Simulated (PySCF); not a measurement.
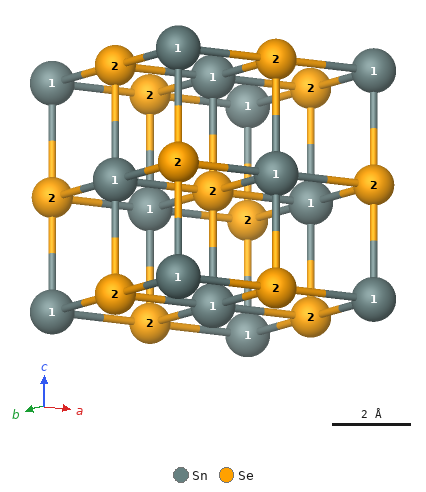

Fig. 1: The structure as given in the input (ball-and-stick view of the cell 4 times as large as that of the calculation, set on its symmetry axes, seen at an oblique angle; atoms are numbered from 1 in the order of the input). An atom can appear more than once, as a periodic image. Near neighbours in the periodic cell (some may lie outside the picture): Sn has 6 Se at 3.01 Å; Se has 6 Sn at 3.01 Å.

## Run report: SnSe, charges calculation

System: SnSe (Fm-3m, 2 atoms in the cell).
Method: Kohn-Sham DFT of a periodic cell in Gaussian orbitals, r2SCANh, DZVP-MOLOPT-HYB/GTH-HYB (UZH), no spin polarisation (PySCF 2.14.0).

The structure derives from an entry of the Crystallography Open Database.

What the program printed:
```
Discarded 0 diffused primitive functions, 0 contracted functions

PySCF version 2.14.0

[INPUT] verbose = 4
[INPUT] num. atoms = 2
[INPUT] num. electrons = 10
[INPUT] charge = 0
[INPUT] spin (= nelec alpha-beta = 2S) = 0
[INPUT] symmetry False subgroup None
[INPUT] Mole.unit = angstrom
[INPUT] Symbol           X                Y                Z      unit          X                Y                Z       unit  Magmom
[INPUT]  1 Sn     0.000000000000   0.000000000000   0.000000000000 AA    0.000000000000   0.000000000000   0.000000000000 Bohr   0.0
[INPUT]  2 Se     3.010000000000   3.010000000000   3.010000000000 AA    5.688075634941   5.688075634941   5.688075634941 Bohr   0.0

nuclear repulsion = -12.7776081483847
number of shells = 6
number of NR pGTOs = 72
number of NR cGTOs = 26
basis = {'Se': 'DZVP-MOLOPT-HYB-GTH-q6', 'Sn': 'DZVP-MOLOPT-HYB-GTH-q4'}
ecp = {}
lattice vectors  a1 [0.000000000, 5.688075635, 5.688075635]
                 a2 [5.688075635, 0.000000000, 5.688075635]
                 a3 [5.688075635, 5.688075635, 0.000000000]
dimension = 3
low_dim_ft_type = None
Cell volume = 368.066
exp_to_discard = 0.02
rcut = 31.876220693221004 (nimgs = [5 5 5])
precision = 1e-08
pseudo = {'Se': 'GTH-HYB-q6', 'Sn': 'GTH-HYB-q4'}
ke_cutoff = 50
    = [27 27 27] mesh (19683 PWs)

******** <class 'pyscf.pbc.dft.krks.KRKS'> ********
method = KRKS
initial guess = minao
damping factor = 0
level_shift factor = 0
DIIS = <class 'pyscf.scf.diis.CDIIS'>
diis_start_cycle = 1
diis_space = 8
diis_damp = 0
SCF conv_tol = 1e-07
SCF conv_tol_grad = None
SCF max_cycles = 60
direct_scf = True
direct_scf_tol = 1e-13

******** PBC SCF flags ********
N kpts = 8
Exchange divergence treatment (exxdiv) = ewald
    madelung (= occupied orbital energy shift) = 0.20151200372362071
    Total energy shift due to Ewald probe charge = -1/2 * Nelec*madelung = -1.00756001862
DF object = <pyscf.pbc.df.df.GDF object>
XC functionals = HYB_MGGA_XC_R2SCANH
small_rho_cutoff = 0
Uniform grid, mesh = [27 27 27]
Set gradient conv threshold to 0.000316228

******** <class 'pyscf.pbc.df.rsdf_builder._RSNucBuilder'> ********
mesh = [13 13 13] (2197 PWs)
ke_cutoff = 10.98174919494726
omega = 0.41966392838713656
exclude_d_aux = False
exclude_dd_block = True
j2c_eig_always = False
has_long_range = True
nelec by numeric integration = 9.999999999999954
init E= -11.8635463779809
  HOMO = 0.228263002528  LUMO = 0.258182612845  gap/eV = 0.81415
nelec by numeric integration = 9.999999999999996
cycle= 1 E= -12.8530570151829  delta_E= -0.99  |g|= 1.13  |ddm|= 11.1
  HOMO = 0.206156145564  LUMO = 0.219738230594  gap/eV = 0.36959
nelec by numeric integration = 9.999999999999975
cycle= 2 E= -12.8822413188542  delta_E= -0.0292  |g|= 0.989  |ddm|= 4.23
  HOMO = 0.206493641764  LUMO = 0.248494194353  gap/eV = 1.14289
nelec by numeric integration = 9.99999999999998
cycle= 3 E= -12.943843047058  delta_E= -0.0616  |g|= 0.0305  |ddm|= 1.69
  HOMO = 0.205780143974  LUMO = 0.248336856347  gap/eV = 1.15803
nelec by numeric integration = 9.999999999999979
cycle= 4 E= -12.9438967210512  delta_E= -5.37e-05  |g|= 0.000993  |ddm|= 0.0595
  HOMO = 0.205882465932  LUMO = 0.24842695594  gap/eV = 1.15769
nelec by numeric integration = 9.999999999999979
cycle= 5 E= -12.9438967600332  delta_E= -3.9e-08  |g|= 0.00015  |ddm|= 0.0035
  HOMO = 0.20588201287  LUMO = 0.24842854776  gap/eV = 1.15775
```

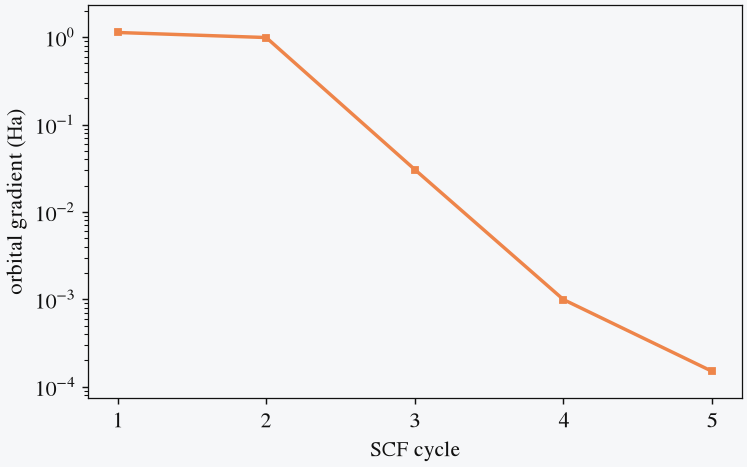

Fig. 2: Convergence of the self-consistent field: orbital gradient against the SCF cycle. The residual falls at every step.

```
nelec by numeric integration = 9.99999999999998
Extra cycle  E= -12.9438967603077  delta_E= -2.75e-10  |g|= 0.000127  |ddm|= 0.000943
converged SCF energy = -12.9438967603077
levels (eV)
k  0.0000  0.0000  0.0000   -9.441 0.102 3.120 3.120 3.120 10.693 10.693 10.693 13.481 13.481
k  0.0000  0.0000  0.5000   -8.391 -3.277 3.337 3.337 5.602 6.760 7.288 7.288 16.600 19.914
k -0.0000  0.5000  0.0000   -8.391 -3.277 3.337 3.337 5.602 6.760 7.288 7.288 16.600 19.914
k  0.0000  0.5000  0.5000   -8.157 -1.000 -0.429 1.543 1.543 10.275 11.871 11.871 12.613 17.356
k  0.5000 -0.0000 -0.0000   -8.391 -3.277 3.337 3.337 5.602 6.760 7.288 7.288 16.600 19.914
k  0.5000  0.0000  0.5000   -8.157 -1.000 -0.429 1.543 1.543 10.275 11.871 11.871 12.613 17.356
k  0.5000  0.5000  0.0000   -8.157 -1.000 -0.429 1.543 1.543 10.275 11.871 11.871 12.613 17.356
k  0.5000  0.5000  0.5000   -8.391 -3.277 3.337 3.337 5.602 6.760 7.288 7.288 16.600 19.914
Mulliken charges [ 0.36555 -0.36555]
 ** Mulliken pop on meta-lowdin orthogonal AOs **
 ** Mulliken pop  **
pop of  0 Sn 5s           1.93527
pop of  0 Sn 6s           0.01094
pop of  0 Sn 5px          0.46906
pop of  0 Sn 5py          0.46906
pop of  0 Sn 5pz          0.46906
pop of  0 Sn 6px          0.36929
pop of  0 Sn 6py          0.36929
pop of  0 Sn 6pz          0.36929
pop of  0 Sn 5dxy         0.09499
pop of  0 Sn 5dyz         0.02340
pop of  0 Sn 5dz^2        0.09499
pop of  0 Sn 5dxz         0.02340
pop of  0 Sn 5dx2-y2      0.02340
pop of  1 Se 4s           1.87164
pop of  1 Se 5s           0.02326
pop of  1 Se 4px          0.89400
pop of  1 Se 4py          0.89400
pop of  1 Se 4pz          0.89400
pop of  1 Se 5px          0.22554
pop of  1 Se 5py          0.22554
pop of  1 Se 5pz          0.22554
pop of  1 Se 4dxy         0.00708
pop of  1 Se 4dyz         0.00708
pop of  1 Se 4dz^2        0.00190
pop of  1 Se 4dxz         0.00708
pop of  1 Se 4dx2-y2      0.00190
 ** Mulliken atomic charges  **
charge of    0Sn =     -0.72146
charge of    1Se =      0.72146
```

This output came from the following input.

Input file:
```python
import json
import numpy as np
from pyscf.pbc import gto, scf, dft, df
from pyscf.pbc.tools import pyscf_ase
from ase.spacegroup import crystal

atoms = crystal(['Sn', 'Se'], [[0.0, 0.0, 0.0], [0.5, 0.0, 0.0]],
                spacegroup=225, setting=1, cellpar=[6.02, 6.02, 6.02, 90.0, 90.0, 90.0], primitive_cell=True)  # Fm-3m: Sn 4a, Se 4b
cell = pyscf_ase.cell_from_ase(atoms)
cell.basis = {'Se': 'DZVP-MOLOPT-HYB-GTH-q6', 'Sn': 'DZVP-MOLOPT-HYB-GTH-q4'}
cell.pseudo = {'Se': 'GTH-HYB-q6', 'Sn': 'GTH-HYB-q4'}
cell.ke_cutoff = 50  # hartree
cell.exp_to_discard = 0.02
cell.precision = 1e-08
cell.max_memory = 5880  # MB
cell.verbose = 4
cell.build()

res = {}
kpts = cell.make_kpts([2, 2, 2])
mf = dft.KRKS(cell, kpts, xc='HYB_MGGA_XC_R2SCANH', exxdiv='ewald')
mf = mf.density_fit()
mf.with_df._cderi = 'cderi.h5'  # three-centre integrals saved by an earlier run on this cell, basis and mesh
mf.grids = dft.gen_grid.UniformGrids(cell)
mf.conv_tol = 1e-07
mf.max_cycle = 60

mf.kernel()
res.update(converged=bool(mf.converged), e_tot=mf.e_tot, nelec=cell.nelectron, nao=cell.nao, mesh=list(map(int, cell.mesh)), a=cell.lattice_vectors().tolist(), coords=cell.atom_coords().tolist(),
           mo_energy=[np.real(x).tolist() for x in mf.mo_energy], mo_occ=[np.real(x).tolist() for x in mf.mo_occ])
res.update(kpts=cell.get_scaled_kpts(kpts).tolist())
res['parts'] = {k: float(np.real(v)) for k, v in mf.scf_summary.items() if np.isscalar(v)}
json.dump(res, open('results.json', 'w'))
if not mf.converged:
    raise SystemExit('SCF not converged')

print('levels (eV)')
for i, kp in enumerate(res['kpts'][:40]):
    print('k %7.4f %7.4f %7.4f  ' % tuple(kp), ' '.join('%.3f' % (x * 27.211386) for x in res['mo_energy'][i][:10]))

# Mulliken populations
dm, s = np.asarray(mf.make_rdm1()), np.asarray(mf.get_ovlp())
sites = cell.aoslice_by_atom()[:, 2:]
tot = np.einsum('kij,kji->i', dm, s).real / len(kpts)
res['mulliken'] = [cell.atom_charge(i) - tot[a0:a1].sum() for i, (a0, a1) in enumerate(sites)]
print('Mulliken charges', np.round(res['mulliken'], 5))
res['meta_lowdin'] = mf.mulliken_meta()[1].tolist()
res['done'] = True
json.dump(res, open('results.json', 'w'))
```

Launch command:
```bash
OMP_NUM_THREADS=4 python -u run.py > log
```

Key numbers:

| quantity | value |
| --- | --- |
| outcome | converged |
| space group (tolerance 0.01 Å) | Fm-3m (225) |
| electrons treated | 10 |
| free energy | −352.2214 eV |
| total energy | −352.2214 eV |
| Fermi energy | 5.602 eV |
| gap on the k-point mesh | 1.16 eV |
| hardware | 4 threads of AMD EPYC (Zen 3), 192 GiB of memory available, shared host |
| wall time | 8.1 s (CPU time 30 s) |
| peak memory | 0.42 GiB |

Points of doubt noted for this run: coarse mesh; mesh coarse for exact exchange. So coarse a mesh can miss the band edges, so the true gap of this method can be much smaller, or zero. The k-point mesh is coarse for a cell of this size, so the results may not be converged.
